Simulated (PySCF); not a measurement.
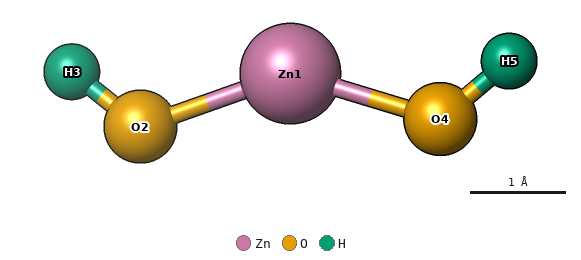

The structure as given in the input (ball-and-stick view, seen at a tilt; atoms are numbered from 1 in the order of the input). Sticks mark near contacts.

**ZnH₂O₂: energy and gradient calculation**

The run: energy and gradient calculation of ZnH₂O₂ (Zn(OH)2), SMILES [OH][Zn][OH]. Method and program: BP86/def2-SVPD, RKS (PySCF 2.14.0).

The geometry comes from this level: GFN2-xTB. Figures and captions count atoms from 1; the log counts them from 0 in places.

**Input (input.py)**
```python
from pyscf import gto, dft

molecule = gto.Mole()
molecule.atom = 'input.xyz'
molecule.basis = 'def2-svpd'
molecule.verbose = 4
molecule.max_memory = 1860
molecule.build()

calc0 = dft.RKS(molecule)
calc0.xc = 'bp86'
calc0.conv_tol = 1e-05
calc0.kernel()
if not calc0.converged:
    calc0 = calc0.newton().run(calc0.mo_coeff, calc0.mo_occ)

energy = calc0.e_tot
print(f'total energy: {energy:.8f} hartree')
grad = calc0.nuc_grad_method().kernel()
```

**File input.xyz**
```
5

Zn     0.151180     0.093360    -0.007670
O     -0.469700     0.242230     1.575290
H     -0.047260     0.755810     2.260590
O     -0.110550    -0.605090    -1.542060
H      0.476330    -0.486310    -2.286150
```

Launched with:
```bash
OMP_NUM_THREADS=1 python input.py
```

**What the program printed**
```
PySCF version 2.14.0

[INPUT] num. atoms = 5
[INPUT] num. electrons = 48
[INPUT] charge = 0
[INPUT] spin (= nelec alpha-beta = 2S) = 0
[INPUT] symmetry False subgroup None
[INPUT] Mole.unit = angstrom
[INPUT] Symbol           X                Y                Z      unit          X                Y                Z       unit  Magmom
[INPUT]  1 Zn     0.151180000000   0.093360000000  -0.007670000000 AA    0.285688795512   0.176424830989  -0.014494199375 Bohr   0.0
[INPUT]  2 O     -0.469700000000   0.242230000000   1.575290000000 AA   -0.887604360708   0.457748359153   2.976866666766 Bohr   0.0
[INPUT]  3 H     -0.047260000000   0.755810000000   2.260590000000 AA   -0.089308456647   1.428273902208   4.271895979931 Bohr   0.0
[INPUT]  4 O     -0.110550000000  -0.605090000000  -1.542060000000 AA   -0.208909223071  -1.143454380713  -2.914071067647 Bohr   0.0
[INPUT]  5 H      0.476330000000  -0.486310000000  -2.286150000000 AA    0.900133244914  -0.918992711637  -4.320197379674 Bohr   0.0

nuclear repulsion = 183.723741071575
number of shells = 38
number of NR pGTOs = 162
number of NR cGTOs = 96
basis = def2-svpd
ecp = {}

******** <class 'pyscf.dft.rks.RKS'> ********
method = RKS
initial guess = minao
damping factor = 0
level_shift factor = 0
DIIS = <class 'pyscf.scf.diis.CDIIS'>
diis_start_cycle = 1
diis_space = 8
diis_damp = 0
SCF conv_tol = 1e-05
SCF conv_tol_grad = None
SCF max_cycles = 50
direct_scf = True
direct_scf_tol = 1e-13
XC library pyscf.dft.libxc version 7.0.0
    S. Lehtola, C. Steigemann, M. J.T. Oliveira, and M. A.L. Marques.,  SoftwareX 7, 1–5 (2018)
XC functionals = bp86
    A. D. Becke.,  Phys. Rev. A 38, 3098 (1988)
    J. P. Perdew.,  Phys. Rev. B 33, 8822 (1986)
radial grids:
    Treutler-Ahlrichs [JCP 102, 346 (1995); DOI:10.1063/1.469408] (M4) radial grids

becke partition: Becke, JCP 88, 2547 (1988); DOI:10.1063/1.454033
pruning grids: <function nwchem_prune>
grids dens level: 3
symmetrized grids: False
atomic radii adjust function: <function treutler_atomic_radii_adjust>
small_rho_cutoff = 0
Set gradient conv threshold to 0.00316228
Initial guess from minao.
tot grids = 68424
init E= -1930.77393100181
  HOMO = -0.300222974838318  LUMO = -0.099327628034481  gap/eV = 5.46664
cycle= 1 E= -1930.57663522797  delta_E= 0.197  |g|= 1.53  |ddm|= 2.63
  HOMO = -0.0426461358422046  LUMO = -0.0115676617543619  gap/eV = 0.84569
cycle= 2 E= -1927.37113597316  delta_E= 3.21  |g|= 3.96  |ddm|=  4.6
  HOMO = -0.299092454465159  LUMO = -0.0899447170421928  gap/eV = 5.69120
cycle= 3 E= -1930.92585730248  delta_E= -3.55  |g|= 0.528  |ddm|= 4.02
  HOMO = -0.228984697660047  LUMO = -0.0746445739567871  gap/eV = 4.19981
cycle= 4 E= -1930.96239102358  delta_E= -0.0365  |g|= 0.379  |ddm|= 0.655
  HOMO = -0.242840275298388  LUMO = -0.0901046852177316  gap/eV = 4.15615
cycle= 5 E= -1930.98048024239  delta_E= -0.0181  |g|= 0.0459  |ddm|= 0.218
  HOMO = -0.242429499803004  LUMO = -0.086811048581084  gap/eV = 4.23459
cycle= 6 E= -1930.98101231803  delta_E= -0.000532  |g|= 0.0141  |ddm|= 0.0589
  HOMO = -0.244039338693455  LUMO = -0.0878476207210301  gap/eV = 4.25019
cycle= 7 E= -1930.98104895501  delta_E= -3.66e-05  |g|= 0.00273  |ddm|= 0.011
  HOMO = -0.244268430703153  LUMO = -0.0880093805847908  gap/eV = 4.25203
cycle= 8 E= -1930.98104983231  delta_E= -8.77e-07  |g|= 0.00176  |ddm|= 0.00267
  HOMO = -0.244489175101771  LUMO = -0.0880857182364707  gap/eV = 4.25595
```

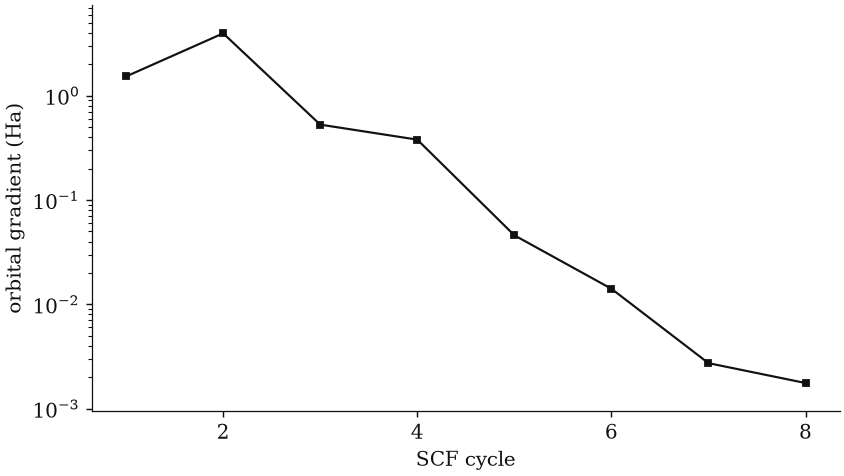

Convergence of the self-consistent field: orbital gradient against the SCF cycle. The residual comes down, with one marked jump up, by a factor of about 2.5, at step 2.

```
Extra cycle  E= -1930.98104524278  delta_E= 4.59e-06  |g|= 0.00501  |ddm|= 0.00504
converged SCF energy = -1930.98104524278
total energy: -1930.98104524 hartree

******** <class 'pyscf.grad.rks.Gradients'> for <class 'pyscf.dft.rks.RKS'> ********
unit = Eh/Bohr
grid_response = False
--------------- RKS gradients ---------------
         x                y                z
0 Zn    -0.0057153722    -0.0037454581    -0.0001909772
1 O     0.0142944760    -0.0004124817    -0.0279836494
2 H    -0.0069193456    -0.0090258838    -0.0130210942
3 O     0.0078833024     0.0147747455     0.0281527229
4 H    -0.0095741730    -0.0016111168     0.0130658531
----------------------------------------------
```

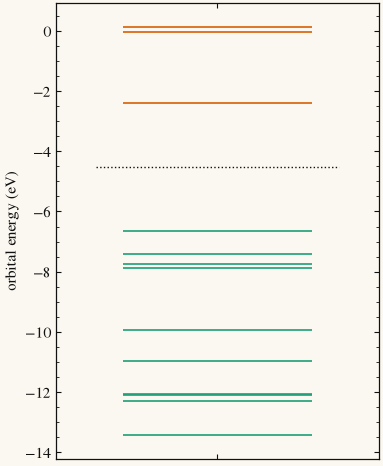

Orbital energies near the frontier; the dotted line parts filled from empty levels, and levels within 0.02 eV of each other stand side by side. Highest filled −6.65 eV, lowest empty −2.40 eV, 4.25 eV apart.

**Summary**

```csv
quantity,value
outcome,converged
total energy,−1930.981045 hartree
basis functions,96
largest force,1.684 eV/Å
HOMO,−6.65 eV
LUMO,−2.40 eV
dipole moment,3.24 D
hardware,"1 thread of Arm Neoverse V1, 24 GiB of memory available, shared host"
wall time,12 s
peak memory,0.93 GiB
```

**Notes**

Settings chosen away from the usual ones: tied set to false; basis set to def2-SVPD (from Stuttgart-RSC); symmetry set to false (from true); conv set to 1e-05.
